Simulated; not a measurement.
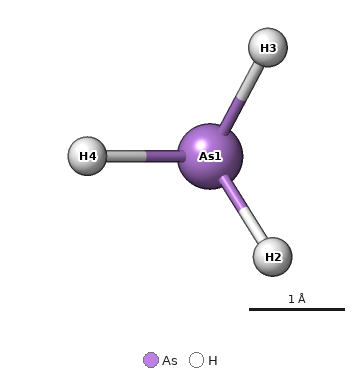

*The starting structure (ball-and-stick view, seen at a tilt; atoms are numbered from 1 in the order of the input).*

Bond lengths as drawn: As–H 1.53 to 1.55 Å.

## Geometry relaxation of AsH$_{3}$

System: AsH$_{3}$.
Method: RKS PBE0-D4/def2-TZVP.

Figures and captions count atoms from 1; the log counts them from 0 in places.

**Input file**
```yaml
crystal:
  periodic: [false, false, false]
  atoms:
    - {symbol: As, position_ang: [-0.101303, -0.309551, 1.962168]}
    - {symbol: H, position_ang: [0.033641, -1.551102, 1.085981]}
    - {symbol: H, position_ang: [-1.385108, 0.129004, 1.263607]}
    - {symbol: H, position_ang: [0.780642, 0.537524, 1.005794]}
basis:
  gaussian: {orbitals: def2-TZVP}
hamiltonian: {xc: pbe0, dispersion: d4}
relax: {f_tol: 0.005, max_steps: 200}
```

Run as:
```bash
dft run in.yaml --threads 4 --pin off --events-out ev --progress --plain --max-ram 9574MiB
```

**The program's output**
```
Functional definition: PBE0
  name "PBE0"
  cite "Adamo & Barone, J. Chem. Phys. 110, 6158 (1999) doi:10.1063/1.478522"
  cite "Perdew, Burke & Ernzerhof, Phys. Rev. Lett. 77, 3865 (1996) doi:10.1103/PhysRevLett.77.3865"
  parent pbe
  parameter a = 0.25
  parameter kappa = 0.804
  parameter beta = 0.06672455060314922
  exchange = (1 - a)*pbe_x(kappa = kappa, mu = beta*pi^2/3) + a*exact_x
  correlation = pbe_c(beta = beta)
555 factors; their error is unknown
mean field evaluation 1: about -60881.9006 eV, gradient 1.1e1 eV
mean field evaluation 2: about -60882.0467 eV, gradient 6.0e0 eV
mean field evaluation 4: about -60882.0862 eV, gradient 3.2e-1 eV
mean field evaluation 8: about -60882.3350 eV, gradient 1.7e-2 eV
mean field -60882.33503166 eV, -2237.3845448846 hartree, gradient 4.1e-6 eV, S^2 0.000000; 0 other end points of the search recorded, 0 dependent functions left out
the calculation of the forces begins
reference -60882.33505311 eV, -2237.3845456731 hartree; 18, 18 occupied and 48, 48 virtual orbitals, 555 factors
relax step   1: F+E_penalty+E_count = -60882.36209903 eV  Δ(F+E_penalty+E_count) = +0.000e0 eV  max|allowed force component| = 3.202e-1 eV/Å  Δτ_max = 0.0000 Å  (22 SCF iters, accepted)
these checks for a lower state are left out or cut short: starts, cluster_reference, orbital_swaps, neighbouring_geometries, increment
555 factors; their error is unknown
mean field evaluation 16: about -60882.0946 eV, gradient 2.8e-3 eV
mean field -60882.34341474 eV, -2237.3848529571 hartree, gradient 8.0e-6 eV, S^2 0.000000; 0 other end points of the search recorded, 0 dependent functions left out
the calculation of the forces begins
reference -60882.34343611 eV, -2237.3848537424 hartree; 18, 18 occupied and 48, 48 virtual orbitals, 555 factors
relax step   2: F+E_penalty+E_count = -60882.37050649 eV  Δ(F+E_penalty+E_count) = -8.407e-3 eV  max|allowed force component| = 1.013e-1 eV/Å  Δτ_max = 0.0275 Å  (27 SCF iters, accepted)
these checks for a lower state are left out or cut short: starts, cluster_reference, orbital_swaps, neighbouring_geometries, increment
555 factors; their error is unknown
mean field -60882.34397137 eV, -2237.3848734130 hartree, gradient 7.8e-6 eV, S^2 0.000000; 0 other end points of the search recorded, 0 dependent functions left out
the calculation of the forces begins
reference -60882.34399272 eV, -2237.3848741975 hartree; 18, 18 occupied and 48, 48 virtual orbitals, 555 factors
relax step   3: F+E_penalty+E_count = -60882.37105273 eV  Δ(F+E_penalty+E_count) = -5.462e-4 eV  max|allowed force component| = 5.728e-3 eV/Å  Δτ_max = 0.0069 Å  (28 SCF iters, accepted)
these checks for a lower state are left out or cut short: starts, cluster_reference, orbital_swaps, neighbouring_geometries, increment
555 factors; their error is unknown
mean field evaluation 32: about -60882.3440 eV, gradient 6.2e-5 eV
mean field -60882.34397365 eV, -2237.3848734965 hartree, gradient 7.8e-6 eV, S^2 0.000000; 0 other end points of the search recorded, 0 dependent functions left out
the calculation of the forces begins
reference -60882.34399499 eV, -2237.3848742810 hartree; 18, 18 occupied and 48, 48 virtual orbitals, 555 factors
relax step   4: F+E_penalty+E_count = -60882.37105494 eV  Δ(F+E_penalty+E_count) = -2.211e-6 eV  max|allowed force component| = 8.078e-5 eV/Å  Δτ_max = 0.0003 Å  (28 SCF iters, accepted)
```

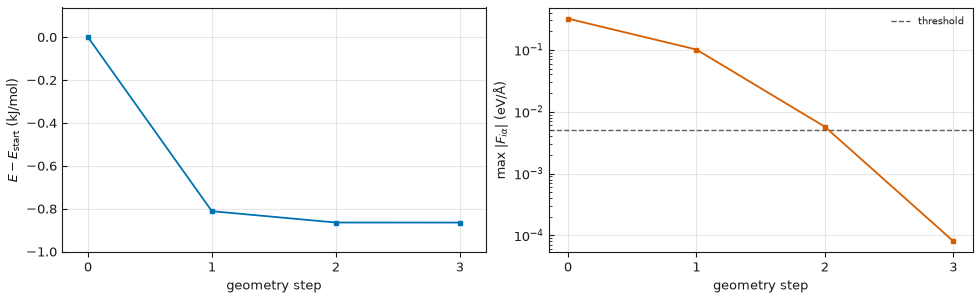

*Progress of the relaxation, step by step (the first geometry is step 0 here and step 1 in the log).*

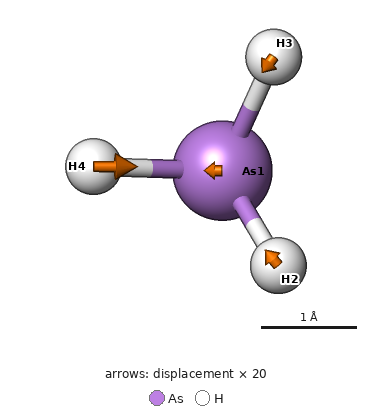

*The starting structure with the displacements as orange arrows, magnified 20 times (ball-and-stick view, seen on its broad side). The two geometries are laid on each other by the best rigid fit.*

The energy falls by 0.86 kJ/mol in 3 geometry steps. Largest force component: 0.32 eV/Å at the start, under 0.0001 eV/Å at the end. H4 moves most after the best rigid fit: 0.024 Å. Largest moves by element: H 0.024 Å, As 0.010 Å. Among the contacts that change: As1–H4 1.552 → 1.522 Å. (Atoms are counted from 1 in the order of the input.)

```
555 factors; their error is unknown
mean field -60882.34397365 eV, -2237.3848734965 hartree, gradient 7.8e-6 eV, S^2 0.000000; 1 other end points of the search recorded, 0 dependent functions left out
the calculation of the forces begins
reference -60882.34399499 eV, -2237.3848742810 hartree; 18, 18 occupied and 48, 48 virtual orbitals, 555 factors
Total energy: -60882.37107628 eV, -2237.3858695000 hartree
Atom 0 at    -0.094093    -0.302924     1.960701 Å, force     0.000065    -0.000005     0.000081 eV/Å
Atom 1 at     0.033084    -1.540043     1.083863 Å, force    -0.000040    -0.000039    -0.000018 eV/Å
Atom 2 at    -1.374882     0.126720     1.260371 Å, force    -0.000057    -0.000008    -0.000047 eV/Å
Atom 3 at     0.763763     0.522122     1.012615 Å, force     0.000032     0.000053    -0.000015 eV/Å
Dipole moment:    -0.008277     0.000490    -0.070641 e Å
```

**Trajectory as extended XYZ (Å, eV, eV/Å), 4 frames, from step=1 to step=4**
```
4
Properties=species:S:1:pos:R:3:forces:R:3 step=1 energy=-60882.36210
As   -0.1013   -0.3096    1.9622    0.2523   0.2555  -0.3202
H     0.0336   -1.5511    1.0860   -0.0212   0.0788   0.0134
H    -1.3851    0.1290    1.2636    0.0789  -0.0382   0.0058
H     0.7806    0.5375    1.0058   -0.3099  -0.2961   0.3010
4
Properties=species:S:1:pos:R:3:forces:R:3 step=2 energy=-60882.37051
As   -0.0940   -0.3034    1.9677    0.0153   0.0230  -0.1013
H     0.0318   -1.5346    1.0819    0.0055  -0.0200   0.0247
H    -1.3705    0.1247    1.2577   -0.0138   0.0062   0.0268
H     0.7605    0.5192    1.0102   -0.0069  -0.0092   0.0499
4
Properties=species:S:1:pos:R:3:forces:R:3 step=3 energy=-60882.37105
As   -0.0940   -0.3029    1.9608   -0.0057  -0.0044  -0.0048
H     0.0332   -1.5402    1.0838   -0.0007   0.0048   0.0035
H    -1.3750    0.1269    1.2603    0.0044  -0.0020   0.0028
H     0.7636    0.5221    1.0126    0.0020   0.0016  -0.0015
4
Properties=species:S:1:pos:R:3:forces:R:3 step=4 energy=-60882.37106
As   -0.0941   -0.3029    1.9607    0.0001   0.0000   0.0001
H     0.0331   -1.5400    1.0839    0.0000   0.0000   0.0000
H    -1.3749    0.1267    1.2604   -0.0001   0.0000   0.0000
H     0.7638    0.5221    1.0126    0.0000   0.0001   0.0000
```

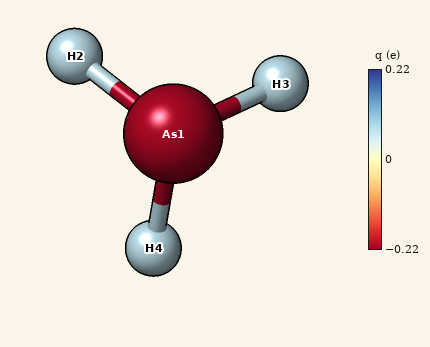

*Mulliken charges, as the colour of each atom (ball-and-stick view, seen on its broad side; atoms are numbered from 1 in the order of the input; Mulliken charges depend strongly on the basis).*

By element: As −0.21 and H +0.07 e.

**Key numbers**

```json
{"quantity": "outcome", "value": "converged"}
{"quantity": "total energy", "value": "−60882.3711 eV"}
{"quantity": "mean-field energy", "value": "−60882.3440 eV"}
{"quantity": "dispersion energy", "value": "−0.0271 eV"}
{"quantity": "SCF solution under orbital rotations", "value": "stable"}
{"quantity": "largest force (length of the vector) at the end", "value": "under 0.001 eV/Å"}
{"quantity": "dipole moment", "value": "0.34 D"}
{"quantity": "hardware", "value": "4 threads of Intel Xeon, 15 GiB of memory available, shared host"}
{"quantity": "wall time", "value": "0.95 s (CPU time 2.9 s)"}
{"quantity": "peak memory", "value": "0.41 GiB"}
```
